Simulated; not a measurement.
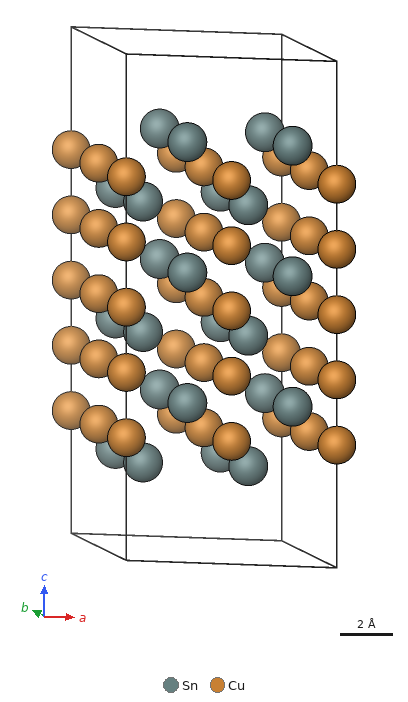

**Figure 1.** The structure as given in the input (spheres-only view of the 2 × 2 repeat of the cell, with the vacuum cut short, seen slightly off an axis). An atom can appear more than once, as a periodic image.

**Run report: Cu5Sn6, single-point calculation**

The run: single-point calculation of Cu5Sn6 (slab, 11 atoms in the cell). Method and program: DFT PBE, scalar-relativistic, plane waves, PAW, no spin polarisation.

The structure derives from an entry of the Crystallography Open Database. It belongs to a series of runs on one base structure; here: (0 0 1) slab cut from the bulk. Figures and captions count atoms from 1; the log counts them from 0 in places.

Input file:
```yaml
crystal:
  lattice:
    - [4.2006666619, 0.0, 0.0]
    - [-2.100333331, 3.6378840421, 0.0]
    - [0.0, 0.0, 27.6658187369]
  atoms:
    - { symbol: Sn, position: [0.3333333333, 0.6666666667, 0.2710926458] }
    - { symbol: Cu, position: [0.0, 0.0, 0.3168741167] }
    - { symbol: Sn, position: [0.6666666667, 0.3333333333, 0.3626555875] }
    - { symbol: Cu, position: [0.0, 0.0, 0.4084370583] }
    - { symbol: Sn, position: [0.3333333333, 0.6666666667, 0.4542185292] }
    - { symbol: Cu, position: [0.0, 0.0, 0.5] }
    - { symbol: Sn, position: [0.6666666667, 0.3333333333, 0.5457814708] }
    - { symbol: Cu, position: [0.0, 0.0, 0.5915629417] }
    - { symbol: Sn, position: [0.3333333333, 0.6666666667, 0.6373444125] }
    - { symbol: Cu, position: [0.0, 0.0, 0.6831258833] }
    - { symbol: Sn, position: [0.6666666667, 0.3333333333, 0.7289073542] }
basis:
  ecutwfc: 420
kpoints:
  mp_grid: { grid: [9, 9, 1] }
hamiltonian:
  xc: pbe
scf:
  occupations: { method: gaussian, width: 0.1 }
output:
  forces: true
  stress: true
  eigenvalues: true
efield:
  axis: 3
  dipole_correction: true
  ramp_width: 0.04
```

Launch command:
```bash
dft run input.yaml --threads 2 --pin off --max-ram 5120MiB --backend cpu --events-out ev --progress --plain --runs-dir out
```

Log:
```
Engine: dft, aarch64-unknown-linux-gnu
Pseudopotentials: kind: paw
Pseudopotential: Sn, paw, valence charge 14, recommended cutoff 420 eV (normal), Sn.paw
Pseudopotential: Cu, paw, valence charge 19, recommended cutoff 420 eV (normal), Cu.paw
Functional definition: PBE
  parameter kappa = 0.804
  parameter beta = 0.06672455060314922
  exchange = pbe_x(kappa = kappa, mu = beta*pi^2/3)
  correlation = pbe_c(beta = beta)
Crystal: 11 atoms, lattice volume = 422.776 Å³
Basis set: ecut = 420 eV, 8127 PW (Γ), exchange–correlation on 60×60×384 points (8 copies of the dense FFT grid, shifted against one another)
Bands: 108, of which v1, the nominal top of the filled ones, is band 90 counted from 1 (89 counted from 0)
Symmetry: 6 space group operations
k-points: 12 of 81 (time reversal used)
Non-local potential: Sn, projectors of the file, l = 0: 2, l = 1: 2, l = 2: 2, l = 3: 2
Non-local potential: Cu, projectors of the file, l = 0: 3, l = 1: 2, l = 2: 3, l = 3: 1
PAW form: soft (Blöchl's): semilocal exchange-correlation on the pseudo side does not see the compensation charge
PAW one-centre angular grid: Sn, 590 points (default); XC on 64 Gauss nodes
PAW one-centre angular grid: Cu, 590 points (default); XC on 64 Gauss nodes
Initial density: superposition of atomic densities (neutral atoms: chi_scale 0, normalization atom), corrected by the library's trained network
Initial wavefunctions: pseudopotential atomic-orbital guess
Functional: x = pbe(κ = 0.804, μ = 0.2195149727645171), c = pbe(β = 0.06672455060314922)
SCF iter   1: F=—  HF=-69270.074005 eV  |F-HF|=—  |Δ(HF+E_count)|=         —  Δρ=2.14e-3  dr2=7.22e-2  ethr=1.77e-3  p=0.000 e·Å  D=3.57e-14 V/Å  ΔV_dip=-0.00 eV  dr2_dipole=3.37e-8  V_vac-E_F(+/−)=4.13/4.13 eV  ⟨swp⟩=9.5  Hψ=5752  notcnv=0  defer=33
efield: sawtooth ramp at fractional position 0.9800 (placed from the atoms, in the widest stretch of the axis that holds none; the zero of the levels goes with the place), width 0.0400; the density the first Hamiltonian is built on has a dipole p = 0.000 e·Å; the dipole correction subtracts the counter field D = 3.57e-14 V/Å, which shifts the + side's vacuum level by -0.00 eV against the − side's; the planar-averaged density in the ramp window peaks in size at 1.5e-5 e/Å³
preconditioner: auto → LDOS  [metal: Δε(μ)=0.051 eV  Ē_g=14.957 eV  σ=0.100 eV  W_gap=0.27  n_scr=110 (ndim 8)  ℏωp=21.3 eV  f_vac=0.441  D(μ)=5.58/eV (n_scr^D=12)  β→1.0]
SCF iter   2: F=—  HF=-69270.070977 eV  |F-HF|=—  |Δ(HF+E_count)|=   3.03e-3  Δρ=3.48e-3  dr2=3.33e-2  ethr=4.03e-5  p=0.000 e·Å  D=4.46e-6 V/Å  ΔV_dip=-0.00 eV  dr2_dipole=1.06e-7  V_vac-E_F(+/−)=4.14/4.15 eV  ⟨swp⟩=2.9  Hψ=2721  notcnv=0  defer=83
SCF iter   3: F=—  HF=-69270.066471 eV  |F-HF|=—  |Δ(HF+E_count)|=   4.51e-3  Δρ=1.51e-3  dr2=8.90e-3  ethr=1.86e-5  p=0.000 e·Å  D=2.29e-6 V/Å  ΔV_dip=-0.00 eV  dr2_dipole=2.58e-8  V_vac-E_F(+/−)=4.14/4.14 eV  ⟨swp⟩=2.0  Hψ=1643  notcnv=0  defer=83
SCF iter   4: F=—  HF=-69270.065549 eV  |F-HF|=—  |Δ(HF+E_count)|=   9.22e-4  Δρ=3.96e-4  dr2=8.44e-4  ethr=4.97e-6  p=0.000 e·Å  D=2.98e-7 V/Å  ΔV_dip=-0.00 eV  dr2_dipole=1.05e-8  V_vac-E_F(+/−)=4.13/4.13 eV  ⟨swp⟩=2.0  Hψ=1485  notcnv=0  defer=83
SCF iter   5: F=—  HF=-69270.065513 eV  |F-HF|=—  |Δ(HF+E_count)|=   3.57e-5  Δρ=2.24e-4  dr2=1.62e-4  ethr=4.71e-7  p=-0.000 e·Å  D=-3.31e-7 V/Å  ΔV_dip=0.00 eV  dr2_dipole=4.99e-9  V_vac-E_F(+/−)=4.13/4.13 eV  ⟨swp⟩=2.0  Hψ=1578  notcnv=0  defer=83
SCF iter   6: F=—  HF=-69270.065463 eV  |F-HF|=—  |Δ(HF+E_count)|=   5.00e-5  Δρ=6.44e-5  dr2=1.69e-5  ethr=9.03e-8  p=-0.000 e·Å  D=-3.73e-7 V/Å  ΔV_dip=0.00 eV  dr2_dipole=2.41e-9  V_vac-E_F(+/−)=4.13/4.13 eV  ⟨swp⟩=2.1  Hψ=1857  notcnv=0  defer=83
SCF iter   7: F=—  HF=-69270.065304 eV  |F-HF|=—  |Δ(HF+E_count)|=   1.59e-4  Δρ=2.72e-5  dr2=3.83e-6  ethr=9.47e-9  p=-0.000 e·Å  D=-3.08e-7 V/Å  ΔV_dip=0.00 eV  dr2_dipole=5.91e-10  V_vac-E_F(+/−)=4.13/4.13 eV  ⟨swp⟩=2.2  Hψ=1955  notcnv=0  defer=78
SCF iter   8: F=—  HF=-69270.065306 eV  |F-HF|=—  |Δ(HF+E_count)|=   2.16e-6  Δρ=4.00e-5  dr2=4.76e-6  ethr=2.14e-9  p=-0.000 e·Å  D=-2.05e-7 V/Å  ΔV_dip=0.00 eV  dr2_dipole=7.68e-11  V_vac-E_F(+/−)=4.13/4.13 eV  ⟨swp⟩=2.1  Hψ=2209  notcnv=0  defer=78
SCF iter   9: F=—  HF=-69270.065306 eV  |F-HF|=—  |Δ(HF+E_count)|=   3.86e-7  Δρ=5.34e-6  dr2=1.59e-7  ethr=2.14e-9  p=-0.000 e·Å  D=-1.39e-7 V/Å  ΔV_dip=0.00 eV  dr2_dipole=2.60e-13  V_vac-E_F(+/−)=4.13/4.13 eV  ⟨swp⟩=2.0  Hψ=1550  notcnv=0  defer=78
SCF iter  10: F=-69270.065306 eV  HF=-69270.065306 eV  |F-HF|=1.14e-8  |Δ(HF+E_count)|=   1.52e-7  Δρ=2.28e-6  dr2=2.26e-8  ethr=5.59e-11  p=-0.000 e·Å  D=-6.48e-8 V/Å  ΔV_dip=0.00 eV  dr2_dipole=2.73e-12  V_vac-E_F(+/−)=4.13/4.13 eV  ⟨swp⟩=16.7  Hψ=6387  notcnv=0
SCF 1 converged in 10 iterations: F = -69270.065306 eV  dr2 = 2.26e-8
  greatest PAW one-centre occupation: 1.000 electrons in one spin orbital (limit 2), on the Cu atom at site 7 (counted from 0), in its partial waves of l = 0
```

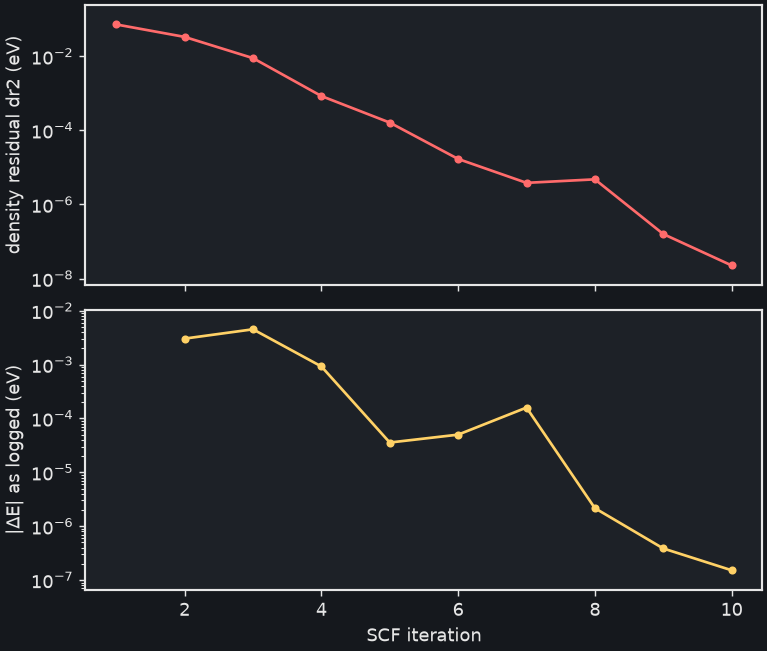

**Figure 2.** Convergence of the self-consistent field: density residual dr2 and size of the energy change against the SCF iteration. The residual falls almost steadily, with no more than small rises.

```
SCF converged after 10 iterations
Free energy (F): -69270.065306 eV
Harris-Foulkes:  -69270.065306 eV  (|F-HF|=1.14e-8)
Internal energy: -69270.037374 eV  (E = F + TS)
E sigma→0 (E₀):  -69270.051340 eV
Entropy (-TS):   -0.027931 eV (-2.539 meV/atom)
Fermi energy:    4.535930 eV
Dipole field:    D = 0.000001 V/Å  (p = 0.000003 e·Å, saw-weighted, corrected)
Work function:   Φ+ = 4.1286 eV   Φ− = 4.1287 eV
Levels:          The Fermi level and band energies are counted from a zero that moves with the ramp; work functions are not
--- Per-component energies (eV) ---
  E_band       = -4004.410196
  E_kinetic    = 2615.016992
  E_local      = -252387.714273  (includes V_loc(G=0)·N_el)
  E_nonlocal   = 1756.333263
  E_hartree    = 124779.745376
  E_xc         = -2738.789585
  E_vxc        = -1148.442383  (∫ρ·V_xc dr)
  E_paw        = -33136.814655  (= ΣΔE_a)
  E_vpaw       = -4399.083064  (= ΣTr[D̂ρ^β])
  E_aug_tail   = 0.001451  (compensation charges beyond the density's cutoff)
  E_efield     = 0.000000  (sawtooth field / dipole correction)
  E_vefield    = 0.000000  (∫n·V_field dr)
  E_ewald      = 89842.184057
  E_smearing   = -0.027931  (= −TS)
  E_closure    = -0.000000  (closes the sum)
  Σ components = -69270.065306   (vs F -69270.065306, Δ=0.00e0)
--- Forces (eV/Å), atoms counted from 1 ---
  atom   1  Sn     0.00000000    -0.00000000     0.19649808
  atom   2  Cu    -0.00000000    -0.00000000    -0.05791415
  atom   3  Sn    -0.00000000    -0.00000000    -0.40249329
  atom   4  Cu     0.00000000    -0.00000000     0.14397492
  atom   5  Sn    -0.00000000     0.00000000     0.00913196
  atom   6  Cu    -0.00000000     0.00000000     0.00000011
  atom   7  Sn     0.00000000    -0.00000000    -0.00913183
  atom   8  Cu    -0.00000000     0.00000000    -0.14397472
  atom   9  Sn     0.00000000     0.00000000     0.40249332
  atom  10  Cu     0.00000000     0.00000000     0.05791422
  atom  11  Sn     0.00000000    -0.00000000    -0.19649810
  max |Σ_I F_I| component: 5.07e-7 eV/Å
--- Stress (GPa, compression-positive) ---
       -1.096318      -0.000000      -0.000000
       -0.000000      -1.096318      -0.000000
       -0.000000      -0.000000       0.153112
  P = ⅓ Tr σ = -0.6798 GPa (-6.798 kbar)
--- Band table (eV; the first three rows and the last of 12) ---
  k-point 0: bands = ["-108.5772", "-108.5050", "-108.5050", "-108.4344", "-108.4344", "-65.9611", "-65.9611", "-65.9262", "-65.8939", "-65.8939", "-65.8938", "-65.8938", "-65.8487", "-65.8427", "-65.8257", "-65.8257", "-65.8257", "-65.8257", "-65.7579", "-65.7578", "-16.9106", "-16.9106", "-16.8852", "-16.8840", "-16.8840", "-16.8615", "-16.8567", "-16.8567", "-16.8373", "-16.8373", "-16.8164", "-16.8164", "-16.8160", "-16.8160", "-16.8092", "-16.8091", "-16.7916", "-16.7916", "-16.7912", "-16.7912", "-16.7554", "-16.7554", "-16.7466", "-16.7466", "-16.7452", "-16.7452", "-16.7339", "-16.7339", "-16.7334", "-16.7334", "-6.0940", "-5.5670", "-4.7878", "-3.7434", "-2.4986", "-1.3503", "0.4719", "0.4719", "0.4781", "0.4892", "0.7005", "0.7005", "0.8162", "0.9498", "0.9498", "0.9982", "0.9982", "1.1566", "1.1806", "1.1806", "1.2019", "1.2019", "1.2222", "1.3180", "1.3180", "1.3828", "1.3828", "1.6368", "1.6368", "1.8104", "1.8104", "3.3223", "3.7629", "4.9353", "5.8068", "5.8068", "6.2967", "6.2967", "6.3560", "6.7533", "6.7533", "6.7844", "6.7844", "7.1473", "7.1473", "7.1860", "7.1860", "7.6022", "8.0255", "8.2263", "8.3283", "8.6645", "8.6955", "8.9428", "9.5315", "9.6451", "9.9182", "9.9958"]
  k-point 1: bands = ["-108.5772", "-108.5051", "-108.5050", "-108.4344", "-108.4344", "-65.9611", "-65.9611", "-65.9262", "-65.8939", "-65.8939", "-65.8938", "-65.8938", "-65.8487", "-65.8427", "-65.8257", "-65.8257", "-65.8257", "-65.8257", "-65.7579", "-65.7578", "-16.9110", "-16.9103", "-16.8854", "-16.8823", "-16.8818", "-16.8632", "-16.8554", "-16.8550", "-16.8372", "-16.8363", "-16.8178", "-16.8174", "-16.8167", "-16.8161", "-16.8073", "-16.8073", "-16.7915", "-16.7912", "-16.7893", "-16.7890", "-16.7548", "-16.7547", "-16.7464", "-16.7454", "-16.7453", "-16.7438", "-16.7355", "-16.7351", "-16.7335", "-16.7330", "-5.9519", "-5.4271", "-4.6535", "-3.6223", "-2.4103", "-1.3895", "0.4182", "0.4628", "0.4922", "0.5036", "0.7166", "0.8000", "0.8117", "0.8812", "0.9559", "0.9571", "0.9891", "1.1532", "1.1601", "1.1850", "1.1967", "1.2199", "1.2721", "1.3267", "1.3308", "1.3778", "1.3826", "1.6300", "1.6302", "1.8062", "1.8079", "3.3214", "3.7622", "4.4131", "4.6119", "5.0600", "5.0865", "5.5324", "5.5905", "5.9662", "6.2789", "6.4354", "6.6042", "6.8166", "7.0124", "7.5746", "7.6481", "7.8266", "8.5083", "8.6287", "8.9297", "9.0827", "9.2460", "9.3208", "9.5437", "9.7933", "9.9832", "10.0138"]
  k-point 2: bands = ["-108.5772", "-108.5051", "-108.5050", "-108.4344", "-108.4344", "-65.9611", "-65.9611", "-65.9262", "-65.8939", "-65.8939", "-65.8938", "-65.8938", "-65.8487", "-65.8427", "-65.8257", "-65.8257", "-65.8257", "-65.8257", "-65.7579", "-65.7578", "-16.9123", "-16.9095", "-16.8878", "-16.8767", "-16.8761", "-16.8670", "-16.8528", "-16.8508", "-16.8376", "-16.8337", "-16.8193", "-16.8187", "-16.8170", "-16.8162", "-16.8062", "-16.8061", "-16.7897", "-16.7897", "-16.7835", "-16.7834", "-16.7536", "-16.7532", "-16.7477", "-16.7472", "-16.7421", "-16.7405", "-16.7378", "-16.7377", "-16.7323", "-16.7321", "-5.5295", "-5.0132", "-4.2609", "-3.2810", "-2.1958", "-1.5441", "0.2847", "0.3483", "0.4664", "0.5356", "0.7105", "0.7503", "0.7933", "0.8548", "0.9473", "0.9704", "0.9946", "1.1411", "1.1900", "1.2131", "1.2370", "1.2617", "1.2776", "1.3588", "1.3608", "1.3912", "1.4804", "1.6056", "1.6111", "1.7938", "1.7999", "2.6408", "2.9886", "3.3513", "3.5674", "4.1133", "4.1147", "4.4905", "4.7090", "5.2291", "5.4709", "5.5374", "5.7250", "6.5731", "6.6208", "7.5422", "7.6898", "7.8981", "8.4224", "8.5900", "8.7778", "9.0310", "9.2729", "9.5102", "10.0409", "10.1164", "10.3688", "10.6352"]
  k-point 11: bands = ["-108.5772", "-108.5051", "-108.5050", "-108.4344", "-108.4344", "-65.9611", "-65.9611", "-65.9262", "-65.8939", "-65.8939", "-65.8939", "-65.8939", "-65.8487", "-65.8427", "-65.8257", "-65.8257", "-65.8257", "-65.8257", "-65.7579", "-65.7578", "-16.9283", "-16.8896", "-16.8896", "-16.8650", "-16.8650", "-16.8647", "-16.8607", "-16.8380", "-16.8380", "-16.8374", "-16.8271", "-16.8203", "-16.8087", "-16.8087", "-16.8054", "-16.8054", "-16.7784", "-16.7779", "-16.7776", "-16.7776", "-16.7624", "-16.7624", "-16.7426", "-16.7410", "-16.7376", "-16.7376", "-16.7354", "-16.7350", "-16.7350", "-16.7326", "-2.9745", "-2.9745", "-2.7645", "-2.7645", "-2.1312", "-2.1312", "-1.3610", "-0.6978", "0.1557", "0.1557", "0.2996", "0.3582", "0.3582", "0.8623", "0.9593", "0.9593", "1.1012", "1.1171", "1.1171", "1.2359", "1.2359", "1.3678", "1.3678", "1.3721", "1.4688", "1.4932", "1.4932", "1.5088", "1.5088", "1.7477", "1.7992", "1.8730", "1.8730", "1.9279", "1.9279", "2.4756", "2.4756", "3.1438", "3.1438", "3.1596", "3.8855", "4.3743", "4.3743", "5.8054", "5.8054", "7.5014", "7.5014", "7.9595", "9.0918", "9.0918", "9.4375", "10.7083", "11.1664", "11.3088", "11.3088", "11.5839", "11.8216", "11.8216"]
```

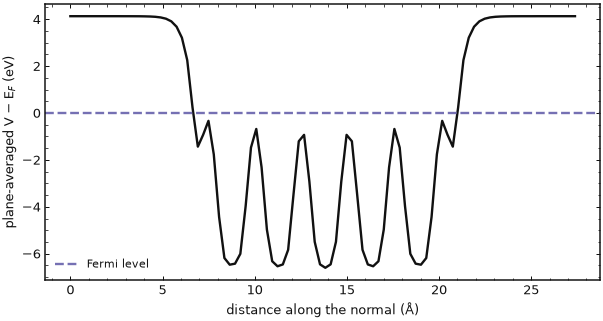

**Figure 3.** Plane average of the electrostatic potential energy of an electron across the cell, from the Fermi level. The vacuum level lies 4.13 eV above the Fermi level.

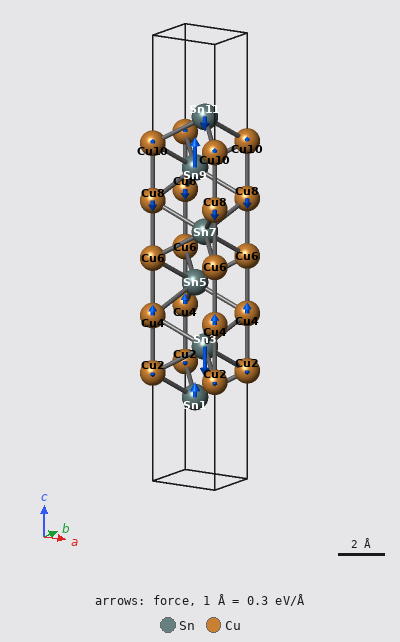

**Figure 4.** Forces on the atoms as blue arrows (ball-and-stick view of the cell of the calculation, with the vacuum cut short, seen slightly off an axis; atoms are numbered from 1 in the order of the input); the smallest are left out. The largest act on Sn3, Sn9 (0.40 eV/Å); Sn1, Sn11 (0.20 eV/Å); Cu4, Cu8 (0.14 eV/Å). The geometry is not a stationary point of this energy.

Summary:

| quantity | value |
| --- | --- |
| outcome | converged |
| electrons treated | 179 |
| free energy | −69270.0653 eV |
| work function, top face | 4.13 eV |
| work function, bottom face | 4.13 eV |
| Fermi energy | 4.536 eV |
| gap on the k-point mesh | none (metallic) |
| work function (upper face) | 4.13 eV |
| largest force (length of the vector) | 0.402 eV/Å |
| hardware | 2 threads of Arm Neoverse V2, 24 GiB of memory available, shared host |
| wall time | 40 s (CPU time 77 s) |
| peak memory | 1 GiB |
